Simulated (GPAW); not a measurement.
Consider CaSe (Fm-3m).

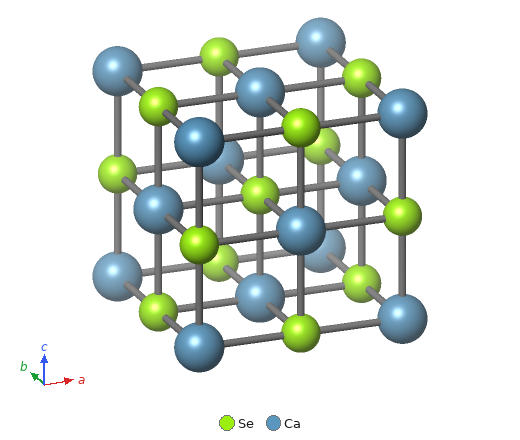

The structure (selenium green, calcium blue). Some periodic images of atoms are drawn too.

```cif
data_structure
_symmetry_space_group_name_H-M 'P 1'
_symmetry_Int_Tables_number 1
_cell_length_a 4.1804
_cell_length_b 4.1804
_cell_length_c 4.1804
_cell_angle_alpha 60.000
_cell_angle_beta 60.000
_cell_angle_gamma 60.000
_cell_volume 51.66
loop_
_atom_site_label
_atom_site_type_symbol
_atom_site_fract_x
_atom_site_fract_y
_atom_site_fract_z
_atom_site_occupancy
Se1 Se 0.50000 0.50000 0.50000 1
Ca2 Ca 0.00000 0.00000 0.00000 1
```

Absorber: atom 1, with 6 Ca at 2.96 Å (octahedral, site symmetry m-3m). Method: GPAW, LDA, full core hole (charged cell), 12-atom cell with 7.2 Å between holes, 3×3×3 k points, dipole transitions, Gaussian full width 2.33 eV up to 4 eV, rising linearly to 3.5 eV at 25 eV.

The database entry behind the starting cell differs from later determinations by our own check (0.1 to 0.3 % short, probably kX units), so it need not match the best structure at ambient conditions.

Q: Predict the near-edge structure at the Se K edge.

Main maxima up to 29 eV above the zero (height): 6.2 eV (1.84), 15.6 eV (1.06) and 23.8 eV (1.41). A K edge sees empty p states on the absorber. 

The Se K spectrum (energy from the lowest empty level; intensity scaled to a mean of 1 over the first 20 eV):

| E (eV) | intensity |
| --- | --- |
| -2.0 | 0.00 |
| -0.5 | 0.08 |
| 1.0 | 0.49 |
| 2.5 | 1.22 |
| 4.0 | 1.51 |
| 5.5 | 1.76 |
| 7.0 | 1.65 |
| 8.5 | 0.84 |
| 10.0 | 0.53 |
| 11.5 | 0.53 |
| 13.0 | 0.65 |
| 14.5 | 0.96 |
| 16.0 | 1.06 |
| 17.5 | 0.95 |
| 19.0 | 0.95 |
| 20.5 | 1.04 |
| 22.0 | 1.22 |
| 23.5 | 1.41 |
| 25.0 | 1.27 |
| 26.5 | 0.94 |
| 28.0 | 0.76 |
| 29.5 | 0.75 |

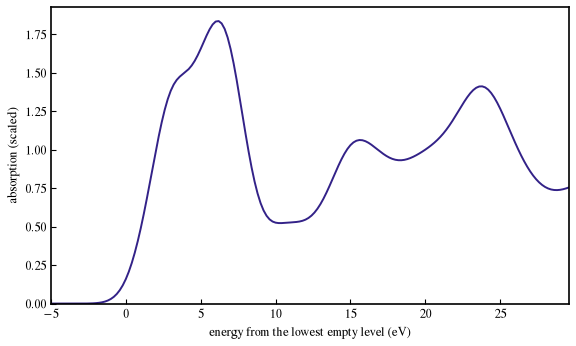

The Se K edge.

The script folds with a Gaussian, whereas the core hole's own line is a Lorentzian, so the onset is too steep and the first peak too high. The mesh is coarse (0.35 Å⁻¹ between points), so small maxima may be mesh ripples. Lifetime broadening is put in by hand, and intensities beyond about 20 eV depend on it and on the partial waves. The structure is a published determination, not relaxed.

Measured cost of the runs behind these results (GPAW, LDA, CaSe, cutoff 430 eV), all on 4 MPI ranks of Arm Neoverse V2, shared host:

| run | atoms | k-mesh | spectrum's k-mesh | empty bands | core hole | wall time |
| --- | --- | --- | --- | --- | --- | --- |
| SCF | 2 | 7×7×7 | – | – | – | 3.4 s |
| core-level spectrum | 12 | 3×3×3 | 3×3×3 | 187 | FCH | 2.7 min |

[Banner, clock and machine lines of the logs are left out without a mark of their own.]

[Logs are printed without paths, hosts, clocks, repeated set-up lines and the standing remarks that a program may print on its own settings, such as how far it seeks lower states.]

[Hosts, paths, dates, database ids (printed as entryN), source tags and the programs' standing remarks are cut or masked in the printed files.]

[Lists of maxima count a maximum above −3 eV only where it reaches 4 % of the highest in the window and stands out from its surroundings by 2 % of it (1.5 % where it reaches 55 %); shoulders and weaker maxima are passed over, and of the rest the first, up to two pre-edge ones and the few strongest are named.]
